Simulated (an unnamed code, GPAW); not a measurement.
# Optical response of a layer of CuTe (model structure), part 2 of 2

Aim: how much light one layer of CuTe (model structure) absorbs, and at which energies. The cell was made here by substitution or stacking, whether or not such a phase is known. The cell is first relaxed with the unnamed code.

GPAW 26.7.0; DFT, LDA, plane-wave PAW (GPAW data sets), scalar-relativistic, RPA, optical limit.

So far: The structure; Relaxation.

### 3. Ground state

The self-consistent density comes first; it also tells whether there is a gap, which decides the occupations and the need for a Drude term.

This step: DFT, LDA, plane-wave PAW (GPAW data sets), scalar-relativistic, ground state (GPAW 26.7.0).

The cell differs from the one that the last finished run ended in (c 30.213 → 19.013 Å).

gs.py reads:

```python
from ase import Atoms
from ase.dft.bandgap import bandgap
from gpaw import GPAW, PW, FermiDirac

atoms = Atoms(['Te', 'Te', 'Cu', 'Cu'],
              cell=[[3.620229983700, 0.000000000000, 0.000000000000],
                    [0.000000000000, 3.620229983700, 0.000000000000],
                    [0.000000000000, 0.000000000000, 19.012880890000]],
              scaled_positions=[[0.000000000000, 1.000000000000, 0.595210397200],
                                [0.500000000000, 0.500000000000, 0.404789602800],
                                [0.500000000000, 0.000000000000, 0.500000000000],
                                [1.000000000000, 0.500000000000, 0.500000000000]],
              pbc=[True, True, False])
atoms.calc = GPAW(mode=PW(400), xc='LDA', kpts={'size': (6, 6, 1), 'gamma': True},
                  occupations=FermiDirac(0.05), maxiter=150, txt='gs.txt')
print('energy (eV)', atoms.get_potential_energy())
print('Fermi level (eV)', atoms.calc.get_fermi_level())
print('valence electrons', atoms.calc.get_number_of_electrons())
print('gap (eV)', bandgap(atoms.calc, output=None)[0])
print('direct gap (eV)', bandgap(atoms.calc, direct=True, output=None)[0])
atoms.calc.write('gs.gpw')
```

Command:

```bash
> OMP_NUM_THREADS=1 python gs.py
```

Numbers of over 12 decimals in the logs are rounded to 6 here.

Output:

```text
__  _  _
 | _ |_)|_||  |
 |__||  | ||/\| - 26.7.0

Versions:
  Python: 3.12.14
  ASE:    3.29.0
  Numpy:  2.5.5
  Scipy:  1.18.1
  Libxc:  7.0.0

Input parameters:
  mode=PW(ecut=400.0),
  kpts=MonkhorstPack(size=(6, 6, 1), gamma=True),
  maxiter=150,
  occupations=Occupations(name='fermi-dirac', width=0.05, fixmagmom=False),
  xc=XC(name='LDA')

Diagonalizing LCAO Hamiltonian
Converting LCAO to pw mode
   .--------.
  /|        |
 * |        |
 | |        |
 | |        |
 | |        |
 | |        |
 | |        |
 | |        |
 | |        |
 | |        |
 Te|        |
 | |        |
 |Cu Cu     |
 | |        |
 | |   Te   |
 | |        |
 | |        |
 | |        |
 | |        |
 | |        |
 | |        |
 | |        |
 | .--------.
 |/        /
 *--------*

Atoms  # Å, Bohr magnetons
|   | symbol |        x |        y |         z |    initial magnetic moments |
| 0 |     Te | 0.000000 | 3.620230 | 11.316664 | ( 0.0000,  0.0000,  0.0000) |
| 1 |     Te | 1.810115 | 1.810115 |  7.696217 | ( 0.0000,  0.0000,  0.0000) |
| 2 |     Cu | 1.810115 | 0.000000 |  9.506440 | ( 0.0000,  0.0000,  0.0000) |
| 3 |     Cu | 3.620230 | 1.810115 |  9.506440 | ( 0.0000,  0.0000,  0.0000) |

Unit cell  # Å
| periodic |        x |        y |         z |   lengths |    angles |
|      yes | 3.620230 | 0.000000 |  0.000000 |  3.620230 | 90.000000 |
|      yes | 0.000000 | 3.620230 |  0.000000 |  3.620230 | 90.000000 |
|       no | 0.000000 | 0.000000 | 19.012881 | 19.012881 | 90.000000 |

Number of symmetries: 8
Symmetry operations  # r_c * U_cc + t_c -> r_c
|   | kind |            matrix            |
| 0 |  E   |  1, 0, 0,  0, 1, 0,  0, 0, 1 |
| 1 |  σ   |  1, 0, 0,  0,-1, 0,  0, 0, 1 |
| 2 |  σ   |  0, 1, 0,  1, 0, 0,  0, 0, 1 |
| 3 |  C4  |  0, 1, 0, -1, 0, 0,  0, 0, 1 |
| 4 |  C4  |  0,-1, 0,  1, 0, 0,  0, 0, 1 |
| 5 |  σ   |  0,-1, 0, -1, 0, 0,  0, 0, 1 |
| 6 |  σ   | -1, 0, 0,  0, 1, 0,  0, 0, 1 |
| 7 |  C2  | -1, 0, 0,  0,-1, 0,  0, 0, 1 |

BZ-sampling:
  Number of BZ points: 36
  Number of IBZ points: 10

  Monkhorst-Pack size: [6, 6, 1]
  Monkhorst-Pack shift: [0.083333, 0.083333, 0.0]

K-points  # in reciprocal-cell coordinates
|   |                                coordinates |     weight |
| 0 | (  0.00000000,   0.00000000,   0.00000000) | 0.02777778 |
| 1 | (  0.16666667,   0.00000000,   0.00000000) | 0.11111111 |
| 2 | (  0.16666667,   0.16666667,   0.00000000) | 0.11111111 |
| 3 | (  0.33333333,   0.00000000,   0.00000000) | 0.11111111 |
| 4 | (  0.33333333,   0.16666667,   0.00000000) | 0.22222222 |
| 5 | (  0.33333333,   0.33333333,   0.00000000) | 0.11111111 |
| 6 | (  0.50000000,   0.00000000,   0.00000000) | 0.05555556 |
| 7 | (  0.50000000,   0.16666667,   0.00000000) | 0.11111111 |
| 8 | (  0.50000000,   0.33333333,   0.00000000) | 0.11111111 |
| 9 | (  0.50000000,   0.50000000,   0.00000000) | 0.02777778 |

Plane wave coefficients: 4546
Cutoff: 400.0 eV

Spin-components: 1 (collinear spins)
Bands:           25
Projectors:      22
Spin-degeneracy: 2
Datatype:        complex128

Parallelization:
  kpt:    1
  domain: 1
  band:   1

Density:
  Valence electrons: 34.0
  Components: 1
  Grid points: [18 18 90]
  Charge: 0.0  # |e|

Potential:
  Grid points: [18 18 90]

species:
  Te:
    name:    Tellurium
    id:
    Z:       52.0
    valence: 6
    core:    46
    charge:  0.0  # [|e|]
    compensation charges:
      type: gauss
      rc: 0.36  # [Å]
      lmax: 2
    cutoffs:
      filter: 2.09  # [Å]
      core: 3.17  # [Å]
    projectors
    | kind |    occ | energy [eV] | rcut [Å] |
    |   5s |  2.000 |     -15.337 |    1.180 |
    |   5p |  4.000 |      -6.113 |    1.196 |
    |    s |        |      11.875 |    1.180 |
    |    p |        |      21.098 |    1.196 |
    |    d |        |       0.000 |    1.238 |

    Using partial waves for Te as LCAO basis

  Cu:
    name:    Copper
    id:
    Z:       29.0
    valence: 11
    core:    18
    charge:  0.0  # [|e|]
    compensation charges:
      type: gauss
      rc: 0.33  # [Å]
      lmax: 2
    cutoffs:
      filter: 2.06  # [Å]
      core: 2.43  # [Å]
    projectors
    | kind |    occ | energy [eV] | rcut [Å] |
    |   4s |  1.000 |      -4.857 |    1.164 |
    |   4p |  0.000 |      -0.783 |    1.164 |
    |   3d | 10.000 |      -5.324 |    1.058 |
    |    s |        |      22.354 |    1.164 |
    |    p |        |      26.429 |    1.164 |
    |    d |        |      21.887 |    1.058 |

    Using partial waves for Cu as LCAO basis

Reference energy: -459177.186381  # eV

eigensolver:
  PPCG
  Converge bands: occupied
  niter=2

density mixing:
  MSR1-Mixer
  Pratt-step length: 0.05
  Maximum mixing coefficient: 0.75
  Old densities: 10
  SVD Regularization: 0.005
  Good broyden scale: 1.0
  Trust region scale: 1.0
  Backstep threshold: 4.0
  History deletion threshold: 6.0
  Fourier metric: weight=20.0, sigma=0.015

occupation numbers:
  Fermi-Dirac:
    width: 0.0500  # eV

poisson solver:
  ecut: 3200.0  # eV

xc functional:
  name: None

convergence criteria:
- Maximum [total energy] change in last 3 cyles: 0.0005 eV / valence electron
- Maximum integral of absolute [dens]ity change: 0.0001 electrons / valence electron
- Maximum integral of absolute [eigenst]ate change: 4e-08 eV^2 / valence electron
maximum number of iterations: 150

SCF iterations
|iter     |      energy | eigst |  dens |
|iter:   1||  -18.836673 | +0.50 |       |
|iter:   2||  -17.898260 | -1.14 | -0.99 |
|iter:   3||  -16.754480 | -0.83 | -1.07 |
|iter:   4||  -16.717395 | -2.73 | -1.61 |
|iter:   5||  -16.680603 | -2.62 | -1.77 |
|iter:   6||  -16.689498 | -3.31 | -2.69 |
|iter:   7||  -16.679715c| -3.44 | -2.20 |
|iter:   8||  -16.679607c| -5.18 | -3.09 |
|iter:   9||  -16.679575c| -5.42 | -3.42 |
|iter:  10||  -16.679575c| -6.72 | -4.14c|
|iter:  11||  -16.679575c| -7.42c| -4.67c|

Converged in 11 steps
Energy contributions relative to reference atoms: (reference = -459177.186381)

Energy contributions:
  Kinetic:          -2.345118
  Coulomb:          -0.992284
  Zero:              0.427297
  External:          0.000000
  Xc:              -13.758058
  Entropy:          -0.022826
  Spinorbit:         0.000000
  ----------------------------
  Free energy:     -16.690988
  Extrapolated:    -16.679575

dipole moment: (-23.453347, -23.453347, -0.000554)  # |e|*Ang

Fermi level: -1.033
Eigenvalues  # (at kpt = [0.000, 0.000, 0.000])
| band index |      eig [eV] | occ [0-2] |
|          0 |       -13.833 |     2.000 |
|        ... |               |           |
|          8 |        -3.935 |     2.000 |
|          9 |        -3.882 |     2.000 |
|         10 |        -3.882 |     2.000 |
|         11 |        -3.218 |     2.000 |
|         12 |        -2.784 |     2.000 |
|         13 |        -2.707 |     2.000 |
|         14 |        -1.665 |     2.000 |
|         15 |        -1.665 |     2.000 |
|         16 |         0.353 |     0.000 |
|         17 |         0.353 |     0.000 |
|         18 |         2.091 |     0.000 |
|         19 |         3.452 |     0.000 |
|         20 |         3.818 |     0.000 |
|         21 |         3.829 |     0.000 |
|         22 |         4.085 |     0.000 |
|         23 |         4.378 |     0.000 |
|         24 |         4.879 |     0.000 |

No gap
No difference between direct/indirect transitions
vacuum-level: 3.928  # V

--- standard output ---
energy (eV) -16.679575
Fermi level (eV) -1.032759
valence electrons 34.0
gap (eV) 0.0
direct gap (eV) 0.0
```

This step gave:

| Item | Value |
| --- | --- |
| energy | -16.68 eV |
| Fermi energy | -1.033 eV |
| electrons | 34 |

There are states at the Fermi level within the smearing, so the occupations stay smeared and the carriers get a Drude term.

### 4. Bands for the response

The response needs many more empty bands than the density does.

This step: DFT, LDA, plane-wave PAW (GPAW data sets), scalar-relativistic, bands at fixed density (GPAW 26.7.0).

nscf.py reads:

```python
from ase.dft.bandgap import bandgap
from gpaw import GPAW, FermiDirac

calc = GPAW('gs.gpw').fixed_density(kpts={'size': (21, 21, 1), 'gamma': True}, nbands=67, convergence={'bands': 61},
                                    occupations=FermiDirac(0.05), txt='nscf.txt')
print('gap (eV)', bandgap(calc, output=None)[0])
print('direct gap (eV)', bandgap(calc, direct=True, output=None)[0])
print('top band over the Fermi level (eV)', min(calc.get_eigenvalues(kpt=k)[60] for k in range(len(calc.get_ibz_k_points()))) - calc.get_fermi_level())
calc.write('full.gpw', mode='all')
```

Command:

```bash
> OMP_NUM_THREADS=1 python nscf.py
```

Output:

```text
Diagonalizing LCAO Hamiltonian
Converting LCAO to pw mode
convergence criteria:
- Maximum integral of absolute [eigenst]ate change: 4e-08 eV^2 / valence electron
maximum number of iterations: 150

SCF iterations
|iter     |      energy | eigst |  dens |
|iter:   1||             | +3.40 |       |
|iter:   2||             | +2.19 |       |
|iter:   3||             | +1.32 |       |
|iter:   4||             | +0.28 |       |
|iter:   5||             | -0.45 |       |
|iter:   6||             | -1.14 |       |
|iter:   7||             | -1.68 |       |
|iter:   8||             | -2.28 |       |
|iter:   9||             | -2.81 |       |
|iter:  10||             | -3.38 |       |
|iter:  11||             | -3.91 |       |
|iter:  12||             | -4.48 |       |
|iter:  13||             | -5.01 |       |
|iter:  14||             | -5.56 |       |
|iter:  15||             | -6.06 |       |
|iter:  16||             | -6.60 |       |
|iter:  17||             | -7.05 |       |
|iter:  18||             | -7.43c|       |
SCF steps: 18
  __  _  _
 | _ |_)|_||  |
 |__||  | ||/\| - 26.7.0

Versions:
  Python: 3.12.14
  ASE:    3.29.0
  Numpy:  2.5.5
  Scipy:  1.18.1
  Libxc:  7.0.0

Input parameters:
  mode=PW(ecut=400.0),
  convergence={'bands': 61},
  gpts=array([18, 18, 90]),
  kpts=MonkhorstPack(size=(21, 21, 1), gamma=True),
  maxiter=150,
  nbands=67,
  occupations=Occupations(name='fermi-dirac', width=0.05, fixmagmom=False),
  parallel={},
  xc=XC(name='LDA')

--- standard output ---
gap (eV) 0.0
direct gap (eV) 0.0
top band over the Fermi level (eV) 18.080435
```

### 5. Dielectric function, RPA

Local fields let the induced charge screen the field inside the cell, which as a rule lowers ε, most along directions where the density is uneven.

This step: DFT, LDA, plane-wave PAW (GPAW data sets), scalar-relativistic, RPA, optical limit (GPAW 26.7.0).

df.py reads:

```python
from gpaw.response.df import DielectricFunction

df = DielectricFunction('full.gpw', frequencies={'type': 'nonlinear', 'domega0': 0.03, 'omega2': 8},
                        ecut=50,
                        eta=0.15,
                        nbands=61,
                        truncation='2D',
                        rate=0.2,
                        txt='df.txt')
for direction in ['x', 'z']:
    df.get_polarizability(xc='RPA', direction=direction, filename=f'df_{direction}.csv')
```

Command:

```bash
> OMP_NUM_THREADS=1 python df.py
```

Output:

```text
Using integrator: PointIntegrator
NonLinearFrequencyDescriptor(from 0.000 to 32.324 eV, 404 points)
Nonperiodic BCs:  [False False  True]
Using integrator: PointIntegrator
NonLinearFrequencyDescriptor(from 0.000 to 32.324 eV, 404 points)
Nonperiodic BCs:  [False False  True]
Using integrator: PointIntegrator

Calculating chi0 body with:
    Ground state adapter containing:
    Number of spins: 1
    Number of kpoints: 441
    Number of irreducible kpoints: 66
    Number of completely occupied states: 14
    Number of partially occupied states: 18

    Linear response parametrization:
    q_c: [0.0, 0.0, 0.0]
    Number of frequency points: 404
    Planewave cutoff: 50.0
    Number of bands: 61
    Number of planewaves: 193
    Broadening (eta): 0.15

Integrating chi0 body.

Symmetries of q_c:
    Direct symmetries (Uq -> q): 8
    Indirect symmetries (TUq -> q): 8
In total 16 allowed symmetries.

66 groups of equivalent kpoints. 85.034014% reduction.

Integral kind: spectral function

Calculating chi0 optical extensions with:
    Ground state adapter containing:
    Number of spins: 1
    Number of kpoints: 441
    Number of irreducible kpoints: 66
    Number of completely occupied states: 14
    Number of partially occupied states: 18

    Linear response parametrization:
    Number of frequency points: 404
    Planewave cutoff: 50.0
    Number of bands: 61
    Number of planewaves: 193
    Broadening (eta): 0.15
Integrating chi0 head and wings.

Symmetries of q_c:
    Direct symmetries (Uq -> q): 8
    Indirect symmetries (TUq -> q): 8
In total 16 allowed symmetries.

66 groups of equivalent kpoints. 85.034014% reduction.

Integral kind: spectral function wings

Calculating drude chi0 with:
    Number of frequency points:404
    Plasma frequency decay rate: 0.2 eV

    Ground state adapter containing:
    Number of spins: 1
    Number of kpoints: 441
    Number of irreducible kpoints: 66
    Number of completely occupied states: 14
    Number of partially occupied states: 18

Symmetries of q_c:
    Direct symmetries (Uq -> q): 8
    Indirect symmetries (TUq -> q): 8
In total 16 allowed symmetries.

66 groups of equivalent kpoints. 85.034014% reduction.

Integral kind: intraband
Plasma frequency:
[[3.88-0.j 0.  +0.j 0.  +0.j]
 [0.  +0.j 3.88-0.j 0.  +0.j]
 [0.  +0.j 0.  +0.j 0.  -0.j]]
```

Read-outs, printed or worked out from the files:

```
strongest absorbance peak : 5.715 eV
peak absorbance           : 14.42 %
```

Some rows of df_x.csv (energy; Re and Im without local fields; Re and Im with them):

```text
0.000000, 577.962974, -0.000000, 577.578573, -0.000000
0.460735, -56.353305, 70.433353, -56.735420, 70.413894
0.943989, -19.852914, 11.686051, -20.270296, 11.642944
1.451455, -7.573682, 4.531785, -7.934232, 4.460648
1.984998, -3.162207, 2.191606, -3.560302, 2.173150
2.546682, -0.328289, 1.412117, -0.831075, 1.376940
3.138794, 1.598124, 1.419685, 0.917235, 1.251554
3.763875, 3.271449, 3.506966, 2.521466, 2.807062
4.424758, 2.232181, 5.129465, 1.862843, 4.143367
5.124608, 0.181147, 5.012693, 0.357235, 4.258022
5.866977, -1.969517, 4.417158, -1.644145, 4.051751
6.655862, -1.185252, 2.738674, -1.063038, 2.321701
7.495775, -1.322262, 2.312603, -1.054690, 2.000170
8.391833, -1.790161, 1.888416, -1.470398, 1.858888
9.349861, -1.259693, 1.396733, -1.039139, 1.276101
10.376517, -1.210265, 1.059615, -1.045210, 1.029683
11.479449, -1.043259, 0.802368, -0.911091, 0.705956
12.667487, -0.990288, 0.671665, -0.744345, 0.656056
13.950874, -0.846922, 0.462169, -0.654007, 0.526857
15.341572, -0.734543, 0.344603, -0.635214, 0.422492
16.853625, -0.615064, 0.254953, -0.542199, 0.329287
```

The absorbance of the free sheet, E ∥ x by photon energy; read off at these points:

```
photon energy (eV)  absorbance of the free sheet, E ∥ x (%)
               1.0                                     6.01
               2.0                                     2.63
               3.0                                     2.31
               4.0                                     7.56
               5.0                                     12.0
               5.7                                     14.4
               6.0                                     11.6
               7.0                                     10.3
               8.0                                     9.66
               8.2                                     9.68
               9.0                                     7.29
              10.0                                     6.92
              11.0                                     6.14
              12.0                                     5.07
              13.0                                     4.87
              14.0                                     4.50
              15.0                                     4.15
              16.0                                     3.51
              17.0                                     3.38
              18.0                                     3.39
```

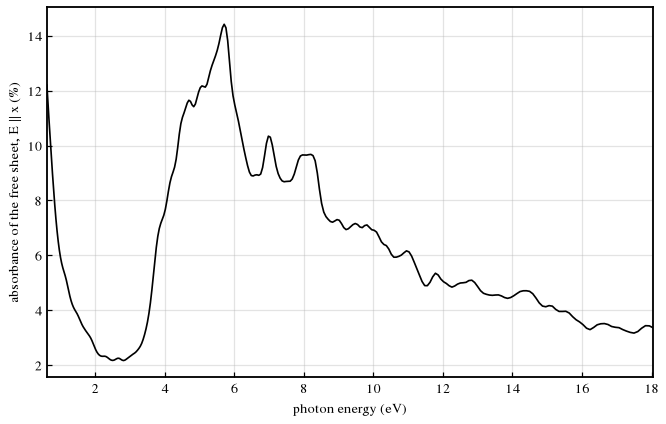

Absorbance of the free sheet, E ∥ x against photon energy.

Im polarisability per area against photon energy; read off at these points:

```
photon energy (eV)  E ∥ x (Å)  E ∥ z (Å)
               1.0       10.1    0.00594
               2.0       2.12    0.00976
               3.0       1.24    0.00659
               4.0       3.22     0.0275
               5.0       4.31     0.0597
               5.7       4.66     0.0993
               6.0       3.46      0.101
               7.0       2.59      0.151
               8.0       2.11      0.118
               9.0       1.38      0.132
              10.0       1.17      0.158
              11.0      0.936      0.242
              12.0      0.700      0.296
              13.0      0.619      0.395
              14.0      0.529      0.470
              15.0      0.454      0.582
              16.0      0.357      0.740
              17.0      0.323      0.916
              17.2      0.310      0.924
              18.0      0.307      0.853
```

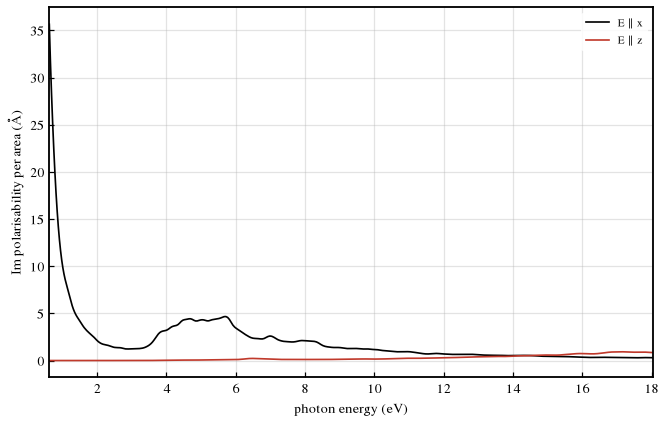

Im polarisability per area, plotted against photon energy.

Re polarisability per area against photon energy:

```
photon energy (eV)  E ∥ x (Å)  E ∥ z (Å)
                 2      -3.46      0.486
                 4       2.18      0.544
                 6      -1.63      0.600
                 8      -1.07      0.520
                10      -1.05      0.606
                12     -0.838      0.679
                14     -0.649      0.702
                16     -0.608      0.620
                18     -0.490      0.350
```

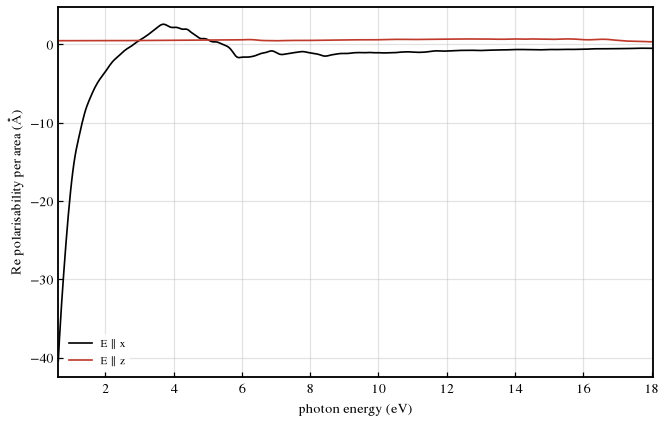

Re polarisability per area against photon energy.

The absorbance of the free sheet, E ∥ x has its highest peak at 5.71 eV. The Im polarisability per area (E ∥ x) has a distinct peak at 5.71 eV.

### 6. Outcome

| Property | Result |
| --- | --- |
| strongest absorbance peak | 5.71 eV |
| peak absorbance | 14.4 % |

At this level (LDA, RPA) the CuTe sheet is metallic or nearly so and absorbs 2.3 % of green light at normal incidence. In the base run the highest peak of the absorbance, the carriers’ rise at the lowest energies apart, is 14.4 % of normally incident light, at 5.71 eV (E ∥ x, up to 18 eV). The carriers' damping of 0.2 eV is typed, not computed; it shapes the response at the lowest energies. Spin-orbit coupling is left out although heavy atoms are present. The sum runs over mesh points, so small or evenly spaced maxima can still be ripples of the mesh. The curves end at 18 eV, about where the summed bands run out. GPAW gives the polarisability directly, with the Coulomb interaction cut off across the sheet. In this version of GPAW the matrix elements of the optical limit are incomplete, which can lower ε − 1 by up to a tenth where first-row anions or d states rule, and shift it by more in d metals. GPAW's carrier term has the form −ωp²/(ω + i·rate)², which damps like twice the rate and fails at low energy, so the curves leave the lowest energies out.

[Machine, clock and banner lines and Python warnings are left out of the logs.]

[Logs are printed without paths, hosts, clocks, repeated set-up lines and the standing remarks that a program may print on its own settings, such as how far it seeks lower states.]

[Hosts, paths, dates, database ids (printed as entryN), source tags and the programs' standing remarks are cut or masked in the printed files.]
